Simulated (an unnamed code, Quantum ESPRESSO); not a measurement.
# RbBr (Pm-3m): a worked LO-TO splitting

Wanted: the LO mode of RbBr (Pm-3m) from the TO mode and the field response.

Program: Quantum ESPRESSO 8.0 development, patched. Level of theory: DFT LDA, scalar-relativistic, plane waves, PseudoDojo norm-conserving pseudopotentials. Results are calculated unless marked as measured.

## (1) The relaxed structure

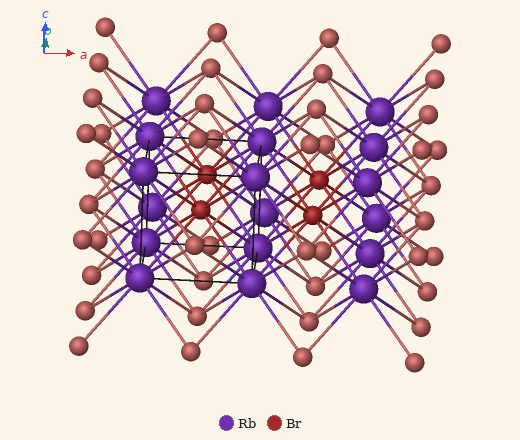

The cell as given, slightly off an axis (rubidium purple, bromine red). 2×2×1 cells are drawn. Some periodic images of atoms are drawn too.

This is the cell after its relaxation at this level of theory, not the database cell from which that began.

## (2) What the response run gave

A linear-response run on the relaxed cell, with the response to an electric field; only its zone-centre results are used. Cutoff 44 Ry, k mesh 6×6×6.

The program printed:

```text
[banners, grids, parts of the stress and lines that vanish by symmetry left out]
Program PHONON v.8.0dev
     Dynamical matrices for q-points given in input
     (   1q-points):
[...]
Exchange-correlation= PW
                           (   1   4   0   0   0   0   0)
[...]
kinetic-energy cut-off    =      44.0000  Ry
     charge density cut-off    =     176.0000  Ry
     convergence threshold     =      1.0E-18
[...]
Exchange-correlation= PW
                           (   1   4   0   0   0   0   0)
[...]
q = (   0.0000000   0.0000000   0.0000000 )
     49 Sym.Ops. (with q -> -q+G )
     G cutoff =  250.5325  (  16663 G-vectors)     FFT grid: ( 32, 32, 32)
     number of k points=    20
[...]
Mode symmetry, O_h (m-3m)  point group:
[...]
Dielectric constant
[...]
End of electric fields calculation
          Dielectric constant in cartesian axis
          (       3.175877785       0.000000000       0.000000000 )
          (       0.000000000       3.175877785       0.000000000 )
          (       0.000000000       0.000000000       3.175877785 )
          Effective charges (d Force / dE) in cartesian axis without acoustic sum rule applied (asr)
           atom    1  Rb    Mean Z*:        1.22949
      Ex  (        1.22949        0.00000        0.00000 )
      Ey  (        0.00000        1.22949        0.00000 )
      Ez  (        0.00000        0.00000        1.22949 )
           atom    2  Br    Mean Z*:       -1.23353
      Ex  (       -1.23353        0.00000        0.00000 )
      Ey  (        0.00000       -1.23353        0.00000 )
      Ez  (        0.00000        0.00000       -1.23353 )
          Effective charges Sum: Mean:       -0.00404
[...]
Effective charges (d Force / dE) in cartesian axis with asr applied:
           atom    1  Rb    Mean Z*:        1.23151
[...]
atom    2  Br    Mean Z*:       -1.23151
[...]
Dielectric constant from finite-differences
          (       3.175828719       0.000000000       0.000000000 )
          (       0.000000000       3.175828719       0.000000000 )
          (       0.000000000       0.000000000       3.175828719 )
[...]
(       0.000000000       0.000000000       0.000000000 )
          (       0.000000000       0.000000000       0.000000000 )
          (       0.000000000       0.000000000       0.000000000 )
          (       0.000000000       0.000000000      -0.000000000 )
          (       0.000000000       0.000000000       0.000000000 )
          (       0.000000000       0.000000000       0.000000000 )
          (       0.000000000       0.000000000       0.000000000 )
          (      -0.000000000       0.000000000       0.000000000 )
[...]
(       0.000000000       0.000000000       0.000000000 )
          (      -0.000000000       0.000000000       0.000000000 )
          (       0.000000000       0.000000000       0.000000000 )
          (       0.000000000       0.000000000       0.000000000 )
          (       0.000000000       0.000000000       0.000000000 )
[...]
Representation #   1 modes #   1   2   3
[...]
End of self-consistent calculation
     Convergence has been achieved
     Representation #   2 modes #   4   5   6
[...]
End of self-consistent calculation
     Convergence has been achieved
[...]
Dielectric constant in cartesian axis
          (       3.175877785       0.000000000       0.000000000 )
          (       0.000000000       3.175877785       0.000000000 )
          (       0.000000000       0.000000000       3.175877785 )
          Effective charges (d Force / dE) in cartesian axis without acoustic sum rule applied (asr)
           atom    1  Rb    Mean Z*:        1.22949
      Ex  (        1.22949        0.00000        0.00000 )
      Ey  (        0.00000        1.22949        0.00000 )
      Ez  (        0.00000        0.00000        1.22949 )
           atom    2  Br    Mean Z*:       -1.23353
      Ex  (       -1.23353        0.00000        0.00000 )
      Ey  (        0.00000       -1.23353        0.00000 )
      Ez  (        0.00000        0.00000       -1.23353 )
          Effective charges Sum: Mean:       -0.00404
[...]
Effective charges (d Force / dE) in cartesian axis with asr applied:
           atom    1  Rb    Mean Z*:        1.23151
[...]
atom    2  Br    Mean Z*:       -1.23151
[...]
q = (    0.000000000   0.000000000   0.000000000 )
[...]
freq (    1) =       0.004173 [THz] =       0.139209 [cm-1]
     freq (    2) =       0.004173 [THz] =       0.139209 [cm-1]
     freq (    3) =       0.004173 [THz] =       0.139209 [cm-1]
     freq (    4) =       2.661308 [THz] =      88.771685 [cm-1]
     freq (    5) =       2.661308 [THz] =      88.771685 [cm-1]
     freq (    6) =       2.661308 [THz] =      88.771685 [cm-1]
[...]
Mode symmetry, O_h (m-3m)  point group:
     freq (   1-   3) =          0.1  [cm-1]   --> T_1u G_15  G_4- I
     freq (   4-   6) =         88.8  [cm-1]   --> T_1u G_15  G_4- I

   JOB DONE.
```

```
                       quantity   value
             cell volume Ω (Å³)  62.427
                 mass of Rb (u)  85.468
                 mass of Br (u)  79.904
     Born charge of Rb, raw (e)   1.230
     Born charge of Br, raw (e)  -1.234
                             ε∞   3.176
ω(TO) after the sum rule (cm⁻¹)    88.8
```

## (3) The calculation

The charges must sum to zero over the cell; taking off their mean, -0.002 e, leaves Z* = 1.232 e on Rb. In the polar mode Rb moves against Br, so the reduced mass is μ = 85.47 × 79.90 / 165.37 = 41.296 u.

A longitudinal wave builds up a field that adds to the restoring force: ω(LO)² = ω(TO)² + 4π Z*² / (μ Ω ε∞), in Hartree atomic units. With μ = 75278 electron masses and Ω = 421.28 bohr³ the second term is 1.8922e-07 Ha², or 9115 cm⁻² (1 Ha = 219474.6 cm⁻¹).

So ω(LO) = √(7880 + 9115) = 130.4 cm⁻¹, and by the Lyddane-Sachs-Teller relation ε₀ = ε∞ (ω(LO)/ω(TO))² = 6.85.

## (4) Check against the program

The analysis program adds the same non-analytic term to the full matrix, here for q along (1 0 0).

The program printed:

```text
[banner, memory and clock lines left out]
Program DYNMAT v.8.0dev

     Reading Dynamical Matrix from file g.dyn
     ...Force constants read
     ...epsilon and Z* read
     ...Raman cross sections read

     Polarizability (A^3 units)
     multiply by 0.579612 for Clausius-Mossotti correction (not under assume_isolated = 'mt')
        10.809232    0.000000    0.000000
         0.000000   10.809232    0.000000
         0.000000    0.000000   10.809232

     IR activities are in (D/A)^2/amu units

# mode   [cm-1]    [THz]      IR
    1      0.00    0.0000    0.0000
    2      0.00    0.0000    0.0000
    3      0.00    0.0000    0.0000
    4     88.77    2.6613    0.8473
    5     88.77    2.6613    0.8473
    6    130.37    3.9083    0.8473
```

ε₀ comes from the program's run without a direction of q.

```
    quantity  by hand  program
ω(LO) (cm⁻¹)    130.4    130.4
          ε₀     6.85     6.85
```

## (5) Summary of results

```json
{
 "TO mode": "88.77 cm⁻¹",
 "LO mode": "130.4 cm⁻¹",
 "static dielectric constant": "6.849"
}
```

**Reading.** The LO mode of RbBr (Pm-3m) lies at 130 cm⁻¹, 42 cm⁻¹ above the TO mode; the formula meets the program within 0.1 cm⁻¹, as it must for a cubic crystal with one polar mode. ω(LO)² − ω(TO)² goes with Z*²/ε∞: an error of 5 % in ε∞ would move the LO mode by 1.7 cm⁻¹, and semilocal functionals tend to overestimate ε∞. These are harmonic values at zero temperature, at the volume of this functional, for the structure held cubic; stability elsewhere in the zone is no part of this calculation.

Wall times in the study that this comes from, which may hold more runs than are used here (LDA, RbBr, 2 atoms, k-mesh 6×6×6, cutoff 44 Ry), on shared hosts:

| program | run | hardware | runs | wall time |
| --- | --- | --- | --- | --- |
| Quantum ESPRESSO's pw.x | SCF | 2 MPI ranks of Intel Xeon Platinum 8375C at 2.90GHz (Ice Lake) | 1 | 3.5 s |
| Quantum ESPRESSO's ph.x | phonons by linear response | 2 MPI ranks of Intel Xeon Platinum 8375C at 2.90GHz (Ice Lake) | 1 | 88 s |
| Quantum ESPRESSO's dynmat.x | zone-centre modes, IR and Raman | 1 thread of Intel Xeon Platinum 8375C at 2.90GHz (Ice Lake) | 2 | 0.56 to 0.57 s each |

Each time is that of one step. Some steps read the files of earlier runs, which need not all be listed here.

[Host names and launcher messages were left out of these logs when they were recorded.]

[Logs are printed without paths, hosts, clocks, repeated set-up lines and the standing remarks that a program may print on its own settings, such as how far it seeks lower states.]

[Hosts, paths, dates, database ids (printed as entryN), source tags and the programs' standing remarks are cut or masked in the printed files.]
